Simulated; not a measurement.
**Run report: Ge, single-point calculation**

System: Ge (R-3, 8 atoms in the cell).
Method: DFT PBEsol, scalar-relativistic, plane waves, PAW, PAW set soft_1, no spin polarisation.

The structure derives from a Materials Project entry. Figures and captions count atoms from 1; the log counts them from 0 in places.

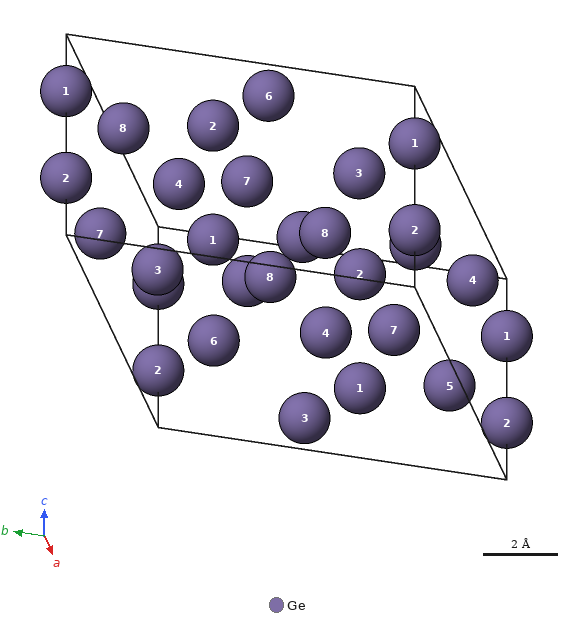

**Figure 1.** The structure (spheres-only view of the cell 3 times as large as that of the calculation, set on its symmetry axes, seen at an oblique angle; atoms are numbered from 1 in the order of the input).

Summary:

```json
{"quantity": "outcome", "value": "converged"}
{"quantity": "space group (tolerance 0.01 Å)", "value": "R-3 (148)"}
{"quantity": "electrons treated", "value": "112"}
{"quantity": "free energy", "value": "−34026.2532 eV"}
{"quantity": "Fermi energy", "value": "7.974 eV"}
{"quantity": "gap on the k-point mesh", "value": "none (metallic)"}
{"quantity": "pressure", "value": "−5.25 GPa"}
{"quantity": "largest force (length of the vector)", "value": "0.799 eV/Å"}
{"quantity": "hardware", "value": "4 threads of Arm Neoverse V2, 24 GiB of memory available, shared host"}
{"quantity": "wall time", "value": "29 s (CPU time 1.9 min)"}
{"quantity": "peak memory", "value": "1.3 GiB"}
```

Remarks:

Warnings of the run: the PAW datasets were made with another functional.

Input:
```yaml
crystal:
  lattice:
    - [4.9238848631, 2.8428062512, 2.1870333333]
    - [-4.9238848631, 2.8428062512, 2.1870333333]
    - [0.0, -5.6856125024, 2.1870333333]
  atoms:
    - { symbol: Ge, position: [0.7160166262, 0.7160166262, 0.7160166262] }
    - { symbol: Ge, position: [0.2839833738, 0.2839833738, 0.2839833738] }
    - { symbol: Ge, position: [0.0302911486, 0.7262027915, 0.5337905696] }
    - { symbol: Ge, position: [0.5337905696, 0.0302911486, 0.7262027915] }
    - { symbol: Ge, position: [0.7262027915, 0.5337905696, 0.0302911486] }
    - { symbol: Ge, position: [0.9697088514, 0.2737972085, 0.4662094304] }
    - { symbol: Ge, position: [0.4662094304, 0.9697088514, 0.2737972085] }
    - { symbol: Ge, position: [0.2737972085, 0.4662094304, 0.9697088514] }
basis:
  ecutwfc: 420
kpoints:
  mp_grid: { grid: [9, 9, 9] }
hamiltonian:
  xc: pbesol
  pseudopotentials: { kind: paw, paw: { folder: soft_1 } }
scf:
  occupations: { method: gaussian, width: 0.15 }
output:
  forces: true
  stress: true
  eigenvalues: true
  write_density: true
  write_potential: true
  elf: true
  volumetric_format: npy
```

Command:
```bash
dft run input.yaml --threads 4 --pin off --max-ram 8192MiB --backend cpu --events-out ev --progress --plain --runs-dir out
```

Log:
```
Warning: [file] the record states the generating functional pbe (its physics header spells it `PBE`), which answers neither for hamiltonian.xc's functional nor for the pbesol family's — results may be inconsistent (PPs are generated against a specific XC)
Engine: dft, aarch64-unknown-linux-gnu
Pseudopotentials: kind: paw
Pseudopotential: Ge, paw, valence charge 14, recommended cutoff 420 eV (normal), [file]
Functional definition: PBEsol
  exchange = pbesol_x
  correlation = pbesol_c
Crystal: 8 atoms, lattice volume = 183.680 Å³
Basis set: ecut = 420 eV, 3583 PW (Γ), exchange–correlation on 90×90×90 points (8 copies of the dense FFT grid, shifted against one another)
Bands: 68, of which v1, the nominal top of the filled ones, is band 56 counted from 1 (55 counted from 0)
Symmetry: 6 space group operations
Space group: R-3 (ITA 148), of the structure as read, at distance tolerance 5.7e-5 Å
k-points: 125 of 729
Non-local potential: Ge, projectors of the file, l = 0: 2, l = 1: 2, l = 2: 3, l = 3: 1
PAW form: soft (Blöchl's): semilocal exchange-correlation on the pseudo side does not see the compensation charge
PAW frozen core: Ge, regenerated for the run's functional, and the local potential with it (the file was generated under x = pbe(κ = 0.804, μ = 0.2195149727645171), c = pbe(β = 0.06672455060314922))
PAW one-centre angular grid: Ge, 590 points (default); XC on 64 Gauss nodes
Initial density: superposition of atomic densities (chi_scale 0.1, normalization cell)
Initial wavefunctions: pseudopotential atomic-orbital guess
Functional: x = pbesol(κ = 0.804, μ = 0.12345679012345678), c = pbesol(β = 0.046)
SCF iter   1: F=—  HF=-34026.445636 eV  |F-HF|=—  |Δ(HF+E_count)|=         —  Δρ=2.77e-2  dr2=1.18e0  ethr=3.10e-3  ⟨swp⟩=5.8  Hψ=30240  notcnv=0
preconditioner: auto → Kerker (q_TF=auto, 2.512 Å⁻¹)  [metal: Δε(μ)=0.025 eV  Ē_g=21.862 eV  σ=0.150 eV  W_gap=0.09  n_scr=48 (ndim 8)  ℏωp=29.0 eV  f_vac=0.000  D(μ)=1.43/eV (n_scr^D=0)]
SCF iter   2: F=—  HF=-34026.349173 eV  |F-HF|=—  |Δ(HF+E_count)|=   9.65e-2  Δρ=1.77e-2  dr2=5.38e-1  ethr=1.05e-3  ⟨swp⟩=1.0  Hψ=9875  notcnv=0  defer=10
SCF iter   3: F=—  HF=-34026.262470 eV  |F-HF|=—  |Δ(HF+E_count)|=   8.67e-2  Δρ=2.67e-3  dr2=2.19e-2  ethr=4.81e-4  ⟨swp⟩=2.0  Hψ=10251  notcnv=0  defer=10
SCF iter   4: F=—  HF=-34026.254012 eV  |F-HF|=—  |Δ(HF+E_count)|=   8.46e-3  Δρ=1.62e-3  dr2=8.34e-3  ethr=1.96e-5  ⟨swp⟩=2.3  Hψ=14208  notcnv=0  defer=10
SCF iter   5: F=—  HF=-34026.253294 eV  |F-HF|=—  |Δ(HF+E_count)|=   7.18e-4  Δρ=4.67e-4  dr2=1.07e-3  ethr=7.45e-6  ⟨swp⟩=3.0  Hψ=15056  notcnv=0  defer=10
SCF iter   6: F=—  HF=-34026.253188 eV  |F-HF|=—  |Δ(HF+E_count)|=   1.06e-4  Δρ=1.53e-4  dr2=1.04e-4  ethr=9.53e-7  ⟨swp⟩=3.0  Hψ=15112  notcnv=0  defer=10
SCF iter   7: F=—  HF=-34026.253181 eV  |F-HF|=—  |Δ(HF+E_count)|=   7.01e-6  Δρ=8.91e-5  dr2=2.32e-5  ethr=9.27e-8  ⟨swp⟩=2.0  Hψ=14938  notcnv=0  defer=10
SCF iter   8: F=—  HF=-34026.253194 eV  |F-HF|=—  |Δ(HF+E_count)|=   1.34e-5  Δρ=3.83e-5  dr2=4.94e-6  ethr=2.07e-8  ⟨swp⟩=2.0  Hψ=15476  notcnv=0  defer=540
SCF iter   9: F=—  HF=-34026.253194 eV  |F-HF|=—  |Δ(HF+E_count)|=   2.40e-8  Δρ=9.04e-6  dr2=3.04e-7  ethr=4.41e-9  ⟨swp⟩=2.0  Hψ=9917  notcnv=0  defer=549
SCF iter  10: F=-34026.253194 eV  HF=-34026.253194 eV  |F-HF|=9.68e-10  |Δ(HF+E_count)|=   2.02e-8  Δρ=3.24e-6  dr2=2.04e-8  ethr=8.93e-11  ⟨swp⟩=13.2  Hψ=55435  notcnv=0
SCF 1 converged in 10 iterations: F = -34026.253194 eV  dr2 = 2.04e-8
  greatest PAW one-centre occupation: 0.998 electrons in one spin orbital (limit 2), on the Ge atom at site 6 (counted from 0), in its partial waves of l = 2
```

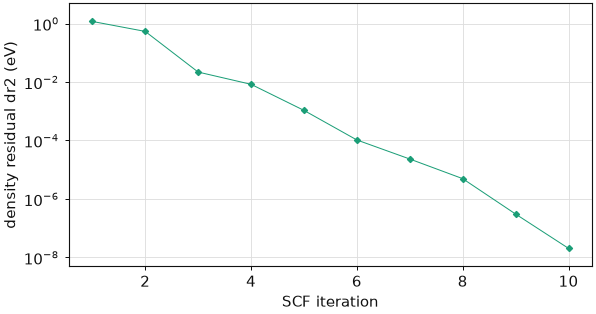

**Figure 2.** Convergence of the self-consistent field: density residual dr2 against the SCF iteration. The residual falls at every step.

```
SCF converged after 10 iterations
Free energy (F): -34026.253194 eV
Harris-Foulkes:  -34026.253194 eV  (|F-HF|=9.68e-10)
Internal energy: -34026.234915 eV  (E = F + TS)
E sigma→0 (E₀):  -34026.244055 eV
Entropy (-TS):   -0.018279 eV (-2.285 meV/atom)
Fermi energy:    7.974399 eV
--- Per-component energies (eV) ---
  E_band       = -1229.190512
  E_kinetic    = 730.740341
  E_local      = -17515.044052  (includes V_loc(G=0)·N_el)
  E_nonlocal   = 1741.847145
  E_hartree    = 8318.269502
  E_xc         = -564.959975
  E_vxc        = -515.713797  (∫ρ·V_xc dr)
  E_paw        = -15764.837001  (= ΣΔE_a)
  E_vpaw       = -2307.561351  (= ΣTr[D̂ρ^β])
  E_aug_tail   = 0.000130  (compensation charges beyond the density's cutoff)
  E_ewald      = -10979.594507
  E_core_change = 7.343502  (= ΣΔE_core)
  E_smearing   = -0.018279  (= −TS)
  E_closure    = -0.000000  (closes the sum)
  Σ components = -34026.253194   (vs F -34026.253194, Δ=0.00e0)
--- Forces (eV/Å), atoms counted from 1 ---
  atom   1  Ge    -0.00000000    -0.00000000    -0.79898826
  atom   2  Ge     0.00000000     0.00000000     0.79898826
  atom   3  Ge     0.18368703     0.33555041    -0.14603597
  atom   4  Ge    -0.38243870    -0.00869757    -0.14603597
  atom   5  Ge     0.19875167    -0.32685284    -0.14603597
  atom   6  Ge    -0.18368703    -0.33555041     0.14603597
  atom   7  Ge     0.38243870     0.00869757     0.14603597
  atom   8  Ge    -0.19875167     0.32685284     0.14603597
  max |Σ_I F_I| component: 1.11e-16 eV/Å
--- Stress (GPa, compression-positive) ---
       -2.000942       0.000000      -0.000000
       -0.000000      -2.000942       0.000000
       -0.000000       0.000000     -11.735018
  P = ⅓ Tr σ = -5.2456 GPa (-52.456 kbar)
--- Band table (eV; the first three rows and the last of 125) ---
  k-point 0: bands = ["-16.6544", "-16.6544", "-16.6417", "-16.6404", "-16.6404", "-16.6194", "-16.6194", "-16.6093", "-16.5896", "-16.5890", "-16.5890", "-16.5548", "-16.5516", "-16.5516", "-16.5356", "-16.5315", "-16.5284", "-16.5284", "-16.5255", "-16.5255", "-16.5194", "-16.4963", "-16.4963", "-16.4837", "-16.4837", "-16.4834", "-16.4667", "-16.4667", "-16.4571", "-16.4535", "-16.4301", "-16.4301", "-16.4278", "-16.4236", "-16.4236", "-16.3839", "-16.3839", "-16.3711", "-16.3602", "-16.3602", "-4.1354", "-1.0952", "-0.4661", "-0.4661", "0.5257", "1.3610", "1.3610", "1.5751", "3.9691", "3.9691", "4.5917", "4.8946", "4.8946", "6.9298", "6.9298", "7.6199", "9.2704", "9.5545", "9.5545", "11.3177", "11.3177", "11.8484", "12.8943", "12.9500", "12.9500", "13.9670", "14.0172", "14.0172"]
  k-point 1: bands = ["-16.6549", "-16.6539", "-16.6425", "-16.6391", "-16.6385", "-16.6202", "-16.6194", "-16.6108", "-16.5899", "-16.5882", "-16.5849", "-16.5565", "-16.5550", "-16.5522", "-16.5368", "-16.5334", "-16.5314", "-16.5286", "-16.5259", "-16.5237", "-16.5150", "-16.4974", "-16.4945", "-16.4845", "-16.4837", "-16.4825", "-16.4668", "-16.4650", "-16.4626", "-16.4498", "-16.4330", "-16.4303", "-16.4273", "-16.4219", "-16.4214", "-16.3847", "-16.3841", "-16.3709", "-16.3603", "-16.3601", "-4.0775", "-1.1888", "-0.6305", "-0.5004", "0.4122", "1.3857", "1.5765", "1.6346", "3.8994", "4.0991", "4.7885", "5.0793", "5.1245", "6.6729", "6.7857", "7.4238", "9.3282", "9.7051", "9.7805", "10.9727", "11.1081", "11.5462", "12.5438", "12.7310", "13.0425", "13.3904", "13.7480", "14.1456"]
  k-point 2: bands = ["-16.6557", "-16.6523", "-16.6432", "-16.6360", "-16.6345", "-16.6218", "-16.6192", "-16.6130", "-16.5922", "-16.5860", "-16.5759", "-16.5632", "-16.5584", "-16.5538", "-16.5388", "-16.5375", "-16.5345", "-16.5302", "-16.5258", "-16.5215", "-16.5083", "-16.4996", "-16.4916", "-16.4871", "-16.4841", "-16.4788", "-16.4710", "-16.4651", "-16.4604", "-16.4490", "-16.4377", "-16.4282", "-16.4264", "-16.4198", "-16.4179", "-16.3866", "-16.3846", "-16.3706", "-16.3605", "-16.3599", "-3.9058", "-1.5381", "-0.8685", "-0.5755", "0.2266", "1.3481", "1.8368", "2.0165", "3.8586", "4.4681", "5.1390", "5.5139", "5.7581", "6.1999", "6.4092", "7.3083", "8.8139", "9.5082", "10.0144", "10.7883", "11.0532", "11.3646", "11.6320", "12.2759", "12.5191", "13.2295", "13.6943", "14.3568"]
  k-point 124: bands = ["-16.6473", "-16.6469", "-16.6331", "-16.6298", "-16.6269", "-16.6256", "-16.6141", "-16.6138", "-16.6129", "-16.5778", "-16.5703", "-16.5702", "-16.5605", "-16.5594", "-16.5592", "-16.5523", "-16.5517", "-16.5173", "-16.5153", "-16.5137", "-16.5124", "-16.4983", "-16.4976", "-16.4929", "-16.4767", "-16.4761", "-16.4648", "-16.4637", "-16.4594", "-16.4540", "-16.4278", "-16.4271", "-16.4254", "-16.4244", "-16.4091", "-16.3998", "-16.3787", "-16.3772", "-16.3586", "-16.3584", "-2.3286", "-2.0722", "-1.7514", "-1.6356", "-0.5664", "-0.4303", "3.1636", "3.9948", "5.0699", "5.2733", "5.5579", "5.8168", "6.0502", "6.4379", "8.2649", "8.5684", "8.6762", "8.9101", "9.8353", "10.2223", "10.4755", "10.6479", "11.1197", "11.3268", "11.6545", "11.6726", "11.8583", "12.0174"]
```

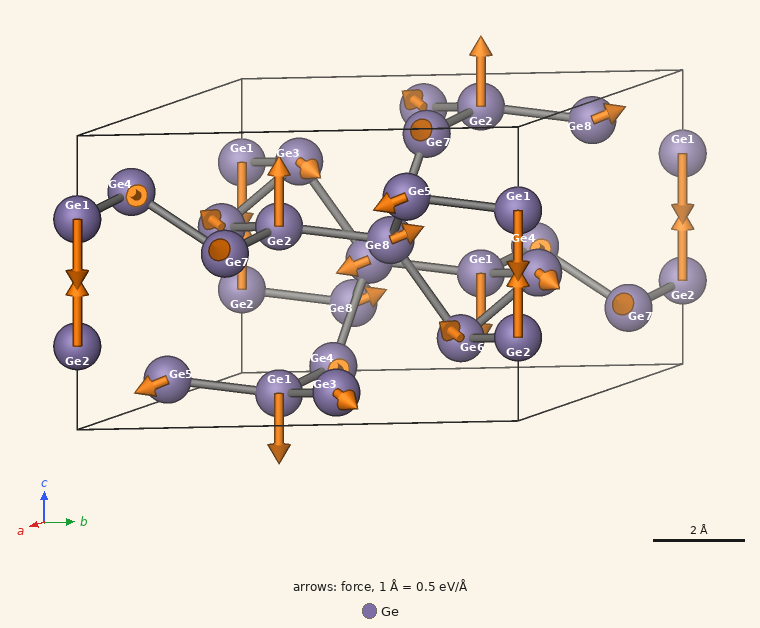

**Figure 3.** Forces on the atoms as orange arrows (ball-and-stick view of the cell 3 times as large as that of the calculation, set on its symmetry axes, seen slightly off an axis; atoms are numbered from 1 in the order of the input). The largest act on Ge1, Ge2 (0.80 eV/Å); Ge3, Ge4, Ge5, Ge6, Ge7, Ge8 (0.41 eV/Å). The geometry is not a stationary point of this energy.

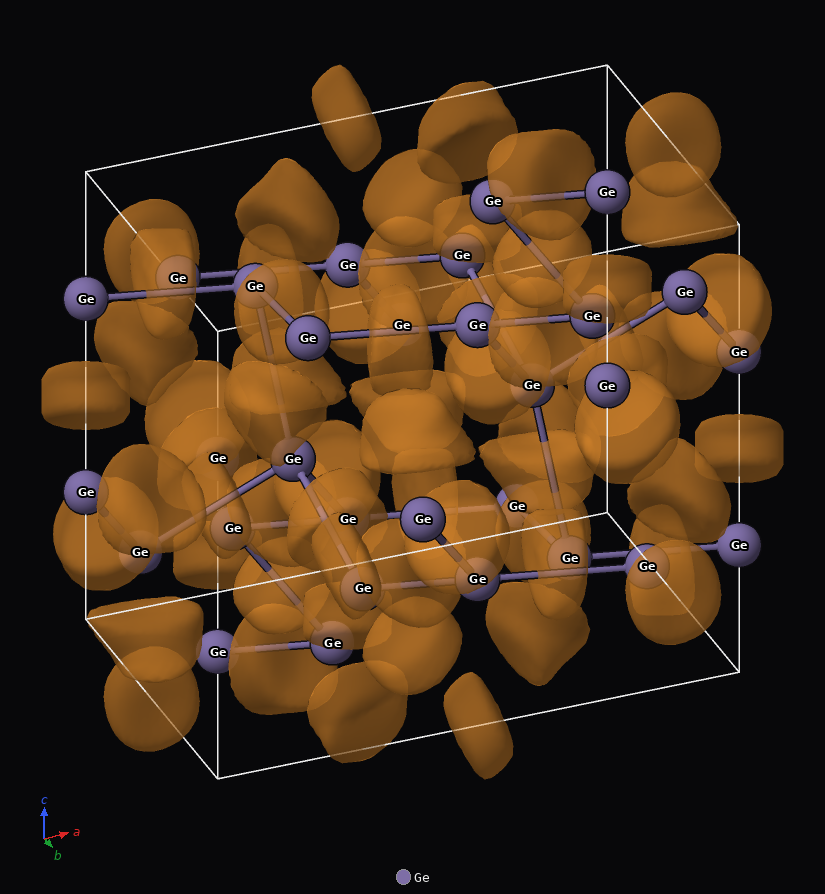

**Figure 4.** Isosurface of the electron localisation function at 0.55 (orange), seen at an oblique angle. Core shells and regions of very low density are left out. Sticks mark near contacts. The outline is the cell set on symmetry axes. Values along the shortest contacts: Ge–Ge (2.48 Å): the ELF peaks at about 0.75 between the atoms (a shared electron pair). Ge–Ge (2.55 Å): the ELF peaks at about 0.75 between the atoms, which marks a covalent bond. The fields are those of the smooth PAW valence density.

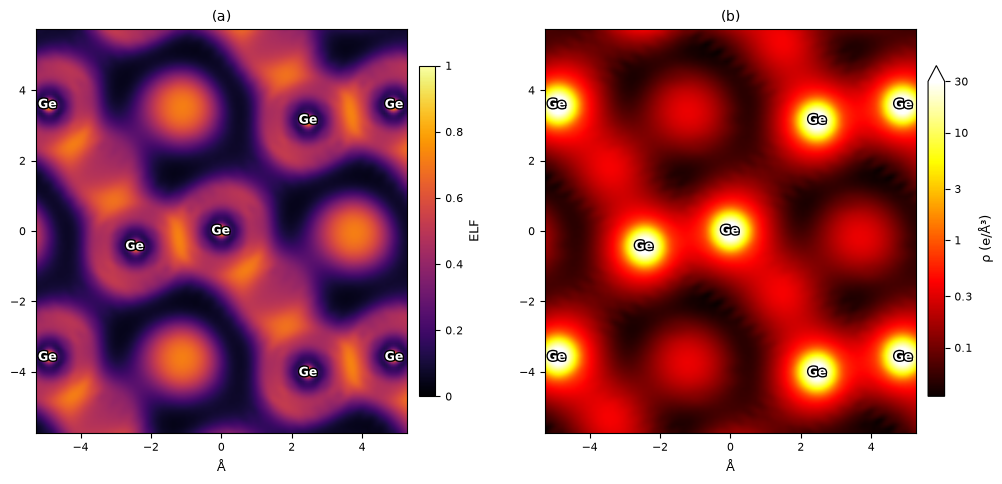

**Figure 5.** (a) electron localisation function; (b) valence electron density on the (101) plane of the conventional cell. The section cuts through Ge sites. Ge–Ge (2.48 Å): ρ is about 0.46 e/Å³ halfway; the ELF peaks at about 0.75 between the atoms, as expected for localised, shared-pair bonding. Away from the nuclei the density in this plane falls to 0.04 e/Å³ at its lowest. The strong features right at Ge lie inside the PAW spheres (semicore, d or f shells) and say nothing about bonding.
